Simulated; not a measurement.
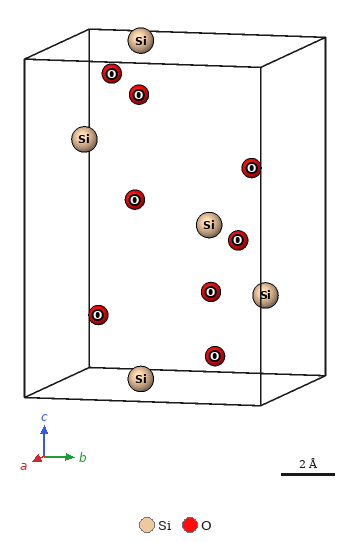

**Figure 1.** The structure (ball-and-stick view of the cell of the calculation, seen slightly off an axis).

## Field-gradient calculation of SiO₂

The run: field-gradient calculation of SiO₂ (12 atoms in the cell). Method and program: DFT, PBE, plane waves, PAW, no spin polarisation.

The structure derives from an entry of the Crystallography Open Database. Some settings of this run were made unusual or wrong on purpose.

## Input file
```yaml
crystal:
  lattice:
    - [9.39704098, 0.0, 0.0]
    - [0.0, 9.39704098, 0.0]
    - [0.0, 0.0, 13.08767605]
  atoms:
    - { symbol: Si, position: [0.3007, 0.3007, 0.0] }
    - { symbol: Si, position: [0.1993, 0.8007, 0.25] }
    - { symbol: Si, position: [0.6993, 0.6993, 0.5] }
    - { symbol: Si, position: [0.8007, 0.1993, 0.75] }
    - { symbol: O, position: [0.239, 0.1041, 0.1787] }
    - { symbol: O, position: [0.3959, 0.739, 0.4287] }
    - { symbol: O, position: [0.761, 0.8959, 0.6787] }
    - { symbol: O, position: [0.6041, 0.261, 0.9287] }
    - { symbol: O, position: [0.739, 0.3959, 0.5713] }
    - { symbol: O, position: [0.8959, 0.761, 0.3213] }
    - { symbol: O, position: [0.261, 0.6041, 0.0713] }
    - { symbol: O, position: [0.1041, 0.239, 0.8213] }
kpoints:
  mp_grid: { grid: [6, 6, 5] }
scf:
  occupations: { method: fermi_dirac, width: 0.02 }
  max_iter: 75
hamiltonian:
  xc: pbe
  pseudopotentials: { kind: paw, frozen_core: stored }
output:
  forces: true
  stress: true
  populations: true
  efg: { quadrupole_moments_barn: { O: -0.02558 } }
```

Machine: 4 threads of Intel Xeon (Granite Rapids), 64 GiB of memory available, shared host.

Launch command:
```bash
dft run input.yaml --threads 4 --pin off --max-ram 8192MiB --backend cpu --events-out ev --progress --plain --runs-dir out
```

## Output
```
Engine: dft, x86_64-unknown-linux-gnu
Pseudopotentials: kind: paw
Pseudopotential: Si, paw, valence charge 4, recommended cutoff 420 eV (normal), Si.paw
Pseudopotential: O, paw, valence charge 6, recommended cutoff 420 eV (normal), O.paw
Functional definition: PBE
  parameter kappa = 0.804
  parameter beta = 0.06672455060314922
  exchange = pbe_x(kappa = kappa, mu = beta*pi^2/3)
  correlation = pbe_c(beta = beta)
Crystal: 12 atoms, lattice volume = 1155.699 Å³
Basis set: ecut = 420 eV, 22579 PW (Γ), exchange–correlation on 128×128×180 points (8 copies of the dense FFT grid, shifted against one another)
Bands: 44, of which v1, the nominal top of the filled ones, is band 32 counted from 1 (31 counted from 0)
Symmetry: 8 space group operations
Space group: P41212 (ITA 92), of the structure as read, at distance tolerance 1.0e-4 Å
k-points: 30 of 180 (time reversal used)
Non-local potential: Si, projectors of the file, l = 0: 2, l = 1: 2, l = 2: 2
Non-local potential: O, projectors of the file, l = 0: 2, l = 1: 2, l = 2: 1
PAW form: soft (Blöchl's): semilocal exchange-correlation on the pseudo side does not see the compensation charge
PAW one-centre angular grid: Si, 110 points (default); XC on 64 Gauss nodes
PAW one-centre angular grid: O, 110 points (default); XC on 64 Gauss nodes
Initial density: superposition of atomic densities (neutral atoms: chi_scale 0, normalization atom), corrected by the library's trained network
Initial wavefunctions: pseudopotential atomic-orbital guess
Functional: x = pbe(κ = 0.804, μ = 0.2195149727645171), c = pbe(β = 0.06672455060314922)
SCF iter   1: F=—  HF=-7029.713969 eV  |F-HF|=—  |Δ(HF+E_count)|=         —  Δρ=1.43e-2  dr2=1.17e0  ethr=1.77e-3  ⟨swp⟩=7.2  Hψ=5113  notcnv=0
preconditioner: auto → LDOS  [metal: Δε(μ)=0.001 eV  Ē_g=2.445 eV  σ=0.020 eV  W_gap=0.01  n_scr=98 (ndim 8)  ℏωp=7.6 eV  f_vac=0.609  D(μ)=202.45/eV (n_scr^D=3522)  β→1.0]
SCF iter   2: F=—  HF=-7030.359791 eV  |F-HF|=—  |Δ(HF+E_count)|=   6.46e-1  Δρ=4.14e-2  dr2=5.65e0  ethr=1.77e-3  ⟨swp⟩=2.6  Hψ=2310  notcnv=0  defer=88  recentre
SCF iter   3: F=—  HF=-7029.642350 eV  |F-HF|=—  |Δ(HF+E_count)|=   7.17e-1  Δρ=4.10e-3  dr2=1.28e-1  ethr=1.77e-3  ⟨swp⟩=2.6  Hψ=2034  notcnv=0  defer=88
SCF iter   4: F=—  HF=-7029.716271 eV  |F-HF|=—  |Δ(HF+E_count)|=   7.39e-2  Δρ=1.76e-2  dr2=9.76e-1  ethr=2.00e-4  ⟨swp⟩=2.0  Hψ=1400  notcnv=0  defer=88  recentre
SCF iter   5: F=—  HF=-7029.666483 eV  |F-HF|=—  |Δ(HF+E_count)|=   4.98e-2  Δρ=6.41e-3  dr2=1.35e-1  ethr=2.00e-4  ⟨swp⟩=1.0  Hψ=1232  notcnv=0  defer=88
SCF iter   6: F=—  HF=-7029.672781 eV  |F-HF|=—  |Δ(HF+E_count)|=   6.30e-3  Δρ=3.32e-3  dr2=4.14e-2  ethr=2.00e-4  ⟨swp⟩=1.0  Hψ=1232  notcnv=0  defer=88
SCF iter   7: F=—  HF=-7029.677411 eV  |F-HF|=—  |Δ(HF+E_count)|=   4.63e-3  Δρ=1.18e-3  dr2=6.26e-3  ethr=6.47e-5  ⟨swp⟩=1.0  Hψ=1232  notcnv=0  defer=88
SCF iter   8: F=—  HF=-7029.678796 eV  |F-HF|=—  |Δ(HF+E_count)|=   1.38e-3  Δρ=1.21e-3  dr2=5.20e-3  ethr=9.78e-6  ⟨swp⟩=1.0  Hψ=1242  notcnv=0  defer=88
SCF iter   9: F=—  HF=-7029.679120 eV  |F-HF|=—  |Δ(HF+E_count)|=   3.24e-4  Δρ=1.30e-3  dr2=5.41e-3  ethr=8.13e-6  ⟨swp⟩=1.0  Hψ=1232  notcnv=0  defer=88
SCF iter  10: F=—  HF=-7029.678957 eV  |F-HF|=—  |Δ(HF+E_count)|=   1.63e-4  Δρ=6.50e-4  dr2=1.36e-3  ethr=8.13e-6  ⟨swp⟩=1.1  Hψ=1314  notcnv=0  defer=86
SCF iter  11: F=—  HF=-7029.678904 eV  |F-HF|=—  |Δ(HF+E_count)|=   5.33e-5  Δρ=1.56e-4  dr2=8.04e-5  ethr=2.12e-6  ⟨swp⟩=1.0  Hψ=1234  notcnv=0  defer=86
SCF iter  12: F=—  HF=-7029.679153 eV  |F-HF|=—  |Δ(HF+E_count)|=   2.49e-4  Δρ=3.13e-5  dr2=3.43e-6  ethr=1.26e-7  ⟨swp⟩=1.0  Hψ=1298  notcnv=0  defer=86
SCF iter  13: F=—  HF=-7029.679153 eV  |F-HF|=—  |Δ(HF+E_count)|=   1.09e-7  Δρ=9.64e-6  dr2=3.48e-7  ethr=5.36e-9  ⟨swp⟩=1.0  Hψ=1254  notcnv=0  defer=86
SCF iter  14: F=-7029.679153 eV  HF=-7029.679153 eV  |F-HF|=1.06e-9  |Δ(HF+E_count)|=   5.81e-8  Δρ=2.38e-6  dr2=3.64e-8  ethr=1.56e-10  ⟨swp⟩=10.0  Hψ=5132  notcnv=0
SCF 1 converged in 14 iterations: F = -7029.679153 eV  dr2 = 3.64e-8
  greatest PAW one-centre occupation: 0.881 electrons in one spin orbital (limit 2), on the O atom at site 11 (counted from 0), in its partial waves of l = 0
```

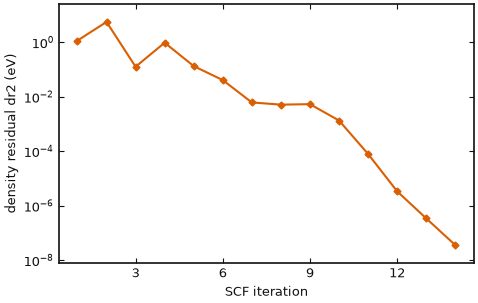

**Figure 2.** Convergence of the self-consistent field: density residual dr2 against the SCF iteration. The residual falls unevenly and jumps up by a factor of two or more 2 times on the way down.

```
SCF converged after 14 iterations
Free energy (F): -7029.679153 eV
Harris-Foulkes:  -7029.679153 eV  (|F-HF|=1.06e-9)
Internal energy: -7029.437209 eV  (E = F + TS)
E sigma→0 (E₀):  -7029.558181 eV
Entropy (-TS):   -0.241944 eV (-20.162 meV/atom)
Fermi energy:    -5.518617 eV
--- Per-component energies (eV) ---
  E_band       = -652.197001
  E_kinetic    = 1439.866196
  E_local      = -6058.207719  (includes V_loc(G=0)·N_el)
  E_nonlocal   = 492.667022
  E_hartree    = 2305.744710
  E_xc         = -759.767286
  E_vxc        = -868.596936  (∫ρ·V_xc dr)
  E_paw        = -3292.310434  (= ΣΔE_a)
  E_vpaw       = -269.430612  (= ΣTr[D̂ρ^β])
  E_aug_tail   = 0.017836  (compensation charges beyond the density's cutoff)
  E_ewald      = -1157.447535
  E_smearing   = -0.241944  (= −TS)
  E_closure    = -0.000000  (closes the sum)
  Σ components = -7029.679153   (vs F -7029.679153, Δ=0.00e0)
--- Forces (eV/Å), atoms counted from 1 ---
  atom   1  Si    -0.00582779    -0.00582779     0.00000000
  atom   2  Si     0.00582779    -0.00582779     0.00000000
  atom   3  Si     0.00582779     0.00582779     0.00000000
  atom   4  Si    -0.00582779     0.00582779     0.00000000
  atom   5  O      0.08344707    -0.45789523    -0.58641488
  atom   6  O      0.45789523     0.08344707    -0.58641488
  atom   7  O     -0.08344707     0.45789523    -0.58641488
  atom   8  O     -0.45789523    -0.08344707    -0.58641488
  atom   9  O      0.08344707     0.45789523     0.58641488
  atom  10  O      0.45789523    -0.08344707     0.58641488
  atom  11  O     -0.08344707    -0.45789523     0.58641488
  atom  12  O     -0.45789523     0.08344707     0.58641488
  max |Σ_I F_I| component: 3.33e-16 eV/Å
--- Stress (GPa, compression-positive) ---
       -3.214264       0.000000       0.000000
        0.000000      -3.214264      -0.000000
        0.000000      -0.000000      -3.299159
  P = ⅓ Tr σ = -3.2426 GPa (-32.426 kbar)
--- PAW observables at the nuclei: V_zz in 10²¹ V/m², potentials from the cell's mean, atoms counted from 1 ---
  atom   1  Si V_zz =    +0.267481   η = 0.6319   by run symmetry: allowed
            electrostatic potential = -1342.365699 V   contact ρ = none
  atom   2  Si V_zz =    +0.267481   η = 0.6319   by run symmetry: allowed
            electrostatic potential = -1342.365699 V   contact ρ = none
  atom   3  Si V_zz =    +0.267481   η = 0.6319   by run symmetry: allowed
            electrostatic potential = -1342.365699 V   contact ρ = none
  atom   4  Si V_zz =    +0.267481   η = 0.6319   by run symmetry: allowed
            electrostatic potential = -1342.365699 V   contact ρ = none
  atom   5  O  V_zz =    +2.780988   η = 0.4228   by run symmetry: allowed   C_q = -1.7201 MHz
            electrostatic potential = -609.709409 V   contact ρ = none
  atom   6  O  V_zz =    +2.780988   η = 0.4228   by run symmetry: allowed   C_q = -1.7201 MHz
            electrostatic potential = -609.709409 V   contact ρ = none
  atom   7  O  V_zz =    +2.780988   η = 0.4228   by run symmetry: allowed   C_q = -1.7201 MHz
            electrostatic potential = -609.709409 V   contact ρ = none
  atom   8  O  V_zz =    +2.780988   η = 0.4228   by run symmetry: allowed   C_q = -1.7201 MHz
            electrostatic potential = -609.709409 V   contact ρ = none
  atom   9  O  V_zz =    +2.780988   η = 0.4228   by run symmetry: allowed   C_q = -1.7201 MHz
            electrostatic potential = -609.709409 V   contact ρ = none
  atom  10  O  V_zz =    +2.780988   η = 0.4228   by run symmetry: allowed   C_q = -1.7201 MHz
            electrostatic potential = -609.709409 V   contact ρ = none
  atom  11  O  V_zz =    +2.780988   η = 0.4228   by run symmetry: allowed   C_q = -1.7201 MHz
            electrostatic potential = -609.709409 V   contact ρ = none
  atom  12  O  V_zz =    +2.780988   η = 0.4228   by run symmetry: allowed   C_q = -1.7201 MHz
            electrostatic potential = -609.709409 V   contact ρ = none
--- Band table (eV; the first three rows and the last of 30) ---
  k-point 0: bands = ["-20.3712", "-20.3642", "-20.3642", "-20.3571", "-20.3566", "-20.3566", "-20.3566", "-20.3566", "-11.6445", "-11.5515", "-11.5515", "-11.4527", "-6.4416", "-6.4260", "-6.4260", "-6.4061", "-6.3849", "-6.0738", "-6.0738", "-5.7506", "-5.7048", "-5.6567", "-5.6567", "-5.6293", "-5.5702", "-5.5702", "-5.5688", "-5.5680", "-5.5665", "-5.5356", "-5.5356", "-5.5176", "-5.5016", "-5.4961", "-5.4961", "-5.4265", "-4.0314", "-4.0314", "-3.9928", "-3.9458", "-3.8884", "-3.5236", "-3.5236", "-3.2957"]
  k-point 1: bands = ["-20.3709", "-20.3663", "-20.3620", "-20.3574", "-20.3566", "-20.3566", "-20.3566", "-20.3566", "-11.6400", "-11.5808", "-11.5216", "-11.4577", "-6.4273", "-6.4260", "-6.4213", "-6.4085", "-6.3858", "-6.1912", "-5.9511", "-5.7517", "-5.7002", "-5.6624", "-5.6581", "-5.6382", "-5.5701", "-5.5695", "-5.5680", "-5.5678", "-5.5662", "-5.5459", "-5.5251", "-5.5160", "-5.5033", "-5.4994", "-5.4938", "-5.4405", "-4.0297", "-4.0142", "-3.9707", "-3.9562", "-3.8937", "-3.6436", "-3.4140", "-3.2885"]
  k-point 2: bands = ["-20.3699", "-20.3683", "-20.3600", "-20.3584", "-20.3566", "-20.3566", "-20.3566", "-20.3566", "-11.6271", "-11.6068", "-11.4942", "-11.4721", "-6.4215", "-6.4146", "-6.4133", "-6.4077", "-6.3649", "-6.2918", "-5.8405", "-5.7704", "-5.6884", "-5.6741", "-5.6628", "-5.6574", "-5.5692", "-5.5685", "-5.5683", "-5.5678", "-5.5622", "-5.5551", "-5.5155", "-5.5115", "-5.5081", "-5.5051", "-5.4869", "-5.4680", "-4.0105", "-3.9836", "-3.9819", "-3.9545", "-3.8628", "-3.7630", "-3.3242", "-3.2789"]
  k-point 29: bands = ["-20.3639", "-20.3639", "-20.3639", "-20.3639", "-20.3568", "-20.3568", "-20.3568", "-20.3568", "-11.5516", "-11.5516", "-11.5516", "-11.5516", "-6.4016", "-6.4016", "-6.3987", "-6.3987", "-6.0532", "-6.0532", "-6.0521", "-6.0521", "-5.7206", "-5.7206", "-5.7158", "-5.7158", "-5.5616", "-5.5616", "-5.5614", "-5.5614", "-5.5430", "-5.5430", "-5.5393", "-5.5393", "-5.5230", "-5.5230", "-5.5217", "-5.5217", "-3.9265", "-3.9265", "-3.9198", "-3.9198", "-3.5518", "-3.5518", "-3.5504", "-3.5504"]
--- Löwdin populations: 12 sites ---
  site symbol       q [e]
     0     Si      3.1168
     1     Si      3.1168
     2     Si      3.1168
     3     Si      3.1168
     4      O      6.4129
     5      O      6.4129
     6      O      6.4129
     7      O      6.4129
     8      O      6.4129
     9      O      6.4129
    10      O      6.4129
    11      O      6.4129
  spilling = 0.003587 (of n_electrons = 64.000000)
```

## File populations.tsv
```
# site	symbol	l	j	q
# orbitals = lowdin
# n_electrons = 64.000000
# spilling = 0.003587
0	Si	0_3S	-	1.973866
0	Si	1_3P	-	1.142929
1	Si	0_3S	-	1.973866
1	Si	1_3P	-	1.142929
2	Si	0_3S	-	1.973866
2	Si	1_3P	-	1.142929
3	Si	0_3S	-	1.973866
3	Si	1_3P	-	1.142929
4	O	0_2S	-	1.979728
4	O	1_2P	-	4.433179
5	O	0_2S	-	1.979728
5	O	1_2P	-	4.433179
6	O	0_2S	-	1.979728
6	O	1_2P	-	4.433179
7	O	0_2S	-	1.979728
7	O	1_2P	-	4.433179
8	O	0_2S	-	1.979728
8	O	1_2P	-	4.433179
9	O	0_2S	-	1.979728
9	O	1_2P	-	4.433179
10	O	0_2S	-	1.979728
10	O	1_2P	-	4.433179
11	O	0_2S	-	1.979728
11	O	1_2P	-	4.433179
```

## Outcome

- outcome: converged
- space group (tolerance 0.01 Å): P4₁2₁2 (92)
- electrons treated: 64
- free energy: −7029.6792 eV
- Fermi energy: −5.519 eV
- pressure: −3.24 GPa
- field gradient V_zz (10²¹ V/m²): Si 0.27, Si 0.27, Si 0.27, Si 0.27, O 2.78, O 2.78, O 2.78, O 2.78 (the first 8 of 12 sites)
- largest force (length of the vector), held atoms and coordinates included: 0.749 eV/Å
- wall time: 24 s (CPU time 92 s)
- peak memory: 2.3 GiB

## What went wrong

The input was spoiled on purpose: a lattice typed in bohr (`crystal.lattice`). Numbers in bohr are read as ångström, so the cell is 1.89 times too large and the atoms hardly bond. The program still converged, but the numbers can't be taken as results for the intended system.
